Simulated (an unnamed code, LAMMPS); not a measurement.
# Settings and their price: amorphous 28Y2O3-72Al2O3 (mol %) (90 atoms)

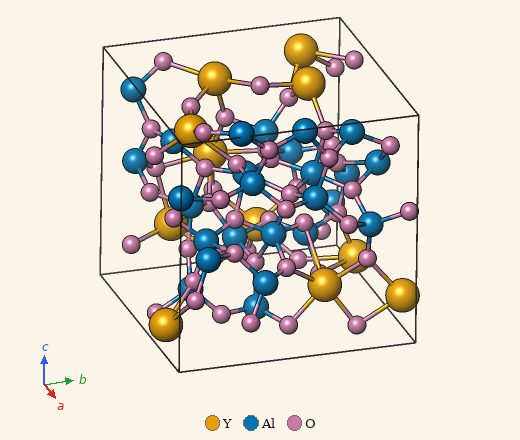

The cell (yttrium orange, aluminium blue, oxygen pink). Some periodic images of atoms are drawn too.

Density of this cell: 3.73 g/cm³. The cell holds 90 atoms: 10 Y, 26 Al and 54 O. Cell: a = 10.295 Å, b = 10.295 Å, c = 10.295 Å, α = 90.0°, β = 90.0°, γ = 90.0°. 90 atoms (10 Er, 26 Al, 54 O) placed at random at 4.86 g/cm³, melted at 5000 K for 10 ps at fixed volume with the Morse and Coulomb pair potential with partial charges (Pedone, Malavasi, Menziani, Cormack and Segre, J. Phys. Chem. B 110, 11780 (2006)). Quenched from 5000 K to 300 K at 20 K/ps and fixed volume, held 10 ps at zero pressure, then minimised at fixed cell. Then Er was replaced by Y and the cell scaled by 1.009 (the potential has no terms for the new elements, so the cell is a start for a DFT relaxation).

Geometry: as built.

Reference run: Kohn-Sham DFT, PBE, PAW (set soft_2), plane waves (unnamed code), cutoff 420 eV, Γ point, fermi-dirac smearing of 0.05 eV.

* r.m.s. force component: 0.5006 eV/Å
* pressure: 4.962 GPa
* gap (highest filled to lowest empty level): 3.753 eV
* SCF cycles: 9
* time: 5.2 s on 4 threads of AMD EPYC 9B45 (Zen 5), shared host

Variants, in no order:
A. rPW86 exchange with PBE correlation+rVV10
B. functional PBE0
C. k-mesh 2×2×2
D. support functions low

Q: Order the variants from the smallest to the largest r.m.s. change of the forces.

D, C, A, B.

```
                                     variant  Δ force, r.m.s. (meV/Å)  share of r.m.s. force (%)
                    D. support functions low                    0.847                      0.169
                             C. k-mesh 2×2×2                     6.55                       1.31
A. rPW86 exchange with PBE correlation+rVV10                     52.2                       10.4
                          B. functional PBE0                      106                       21.2
```

[Logs are printed without paths, hosts, clocks, repeated set-up lines and the standing remarks that a program may print on its own settings, such as how far it seeks lower states.]

[Hosts, paths, dates, database ids (printed as entryN), source tags and the programs' standing remarks are cut or masked in the printed files.]
